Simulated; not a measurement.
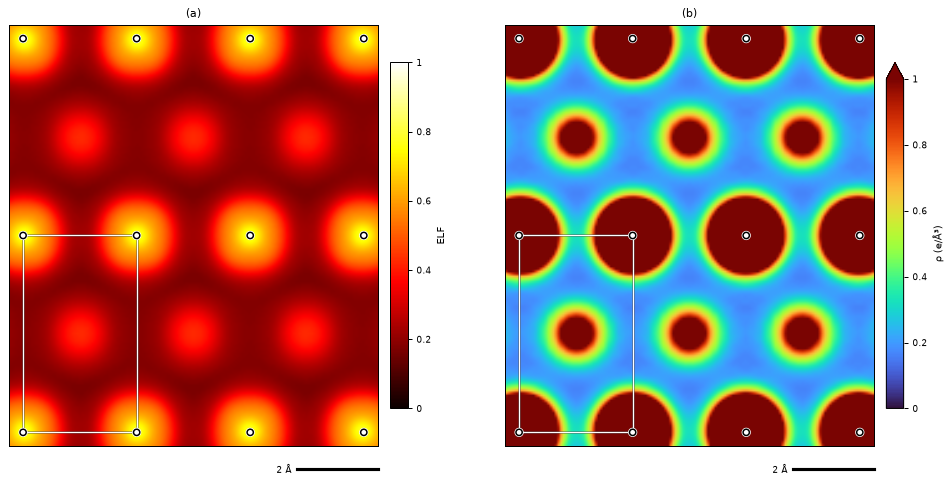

*Au. (a) electron localisation function; (b) valence charge density (pseudo) on the (010) plane of the conventional cell. Circles mark the nuclei in the plane (Au).*

Space group Cmcm; a structure from a database of computed crystals, not necessarily the ambient phase; computed pressure about −5 GPa in this cell.

The calculation used DFT PBEsol, scalar-relativistic, plane waves, PAW.

The calculation's input:

```
crystal:
  lattice:
    - [1.411309965, -2.555933025, 0.0]
    - [1.411309965, 2.555933025, 0.0]
    - [0.0, 0.0, 4.89316961]
  atoms:
    - { symbol: Au, position: [0.66532797, 0.33467203, 0.25] }
    - { symbol: Au, position: [0.33467203, 0.66532797, 0.75] }
basis:
  ecutwfc: 420
kpoints:
  mp_grid: { grid: [16, 16, 10] }
hamiltonian:
  xc: pbesol
scf:
  occupations: { method: gaussian, width: 0.1 }
output:
  forces: true
  stress: true
  eigenvalues: true
  write_density: true
  write_potential: true
  elf: true
  volumetric_format: npy
relax:
  adjacent_minimum: "off"
  f_tol: 0.01
  max_steps: 40
```

Launched as:

```sh
dft run input.yaml --threads 1 --pin off --max-ram 2560MiB --backend cpu --events-out ev --progress --plain --runs-dir out
```

Below, planes, directions and counts refer to the conventional cell (a = 2.82 Å, b = 5.11 Å, c = 4.89 Å, α = 90.00°, β = 90.00°, γ = 90.00°).

The fields are those of the run's last geometry, not of the input's.

Question: Interpret the plot.

Answer: The plane passes through Au nuclei.
Atoms just off the plane (Au, 0.9 Å away) can leave unmarked features too.
Au–Au (2.82 Å): the density is about 0.32 e/Å³ at the midpoint; the ELF is about 0.25 at the midpoint (no shared electron pair shows on this line).
Between the atoms the lowest density in this plane is 0.17 e/Å³.
The features right at Au lie inside the PAW spheres, where the map follows smoothed inner orbitals and isn't to be read closely.

Question: Does the calculation give a band gap?

Answer: It is gapless in this calculation (a metal or semimetal).

Cost: the PBEsol relaxation behind this (2 atoms in its input) needed 68 s on one thread of Intel Xeon at 2.5 GHz (Skylake/Cascade Lake), with a peak memory of 0.56 GiB. The host was shared, so the time is rough. The program was a development build.
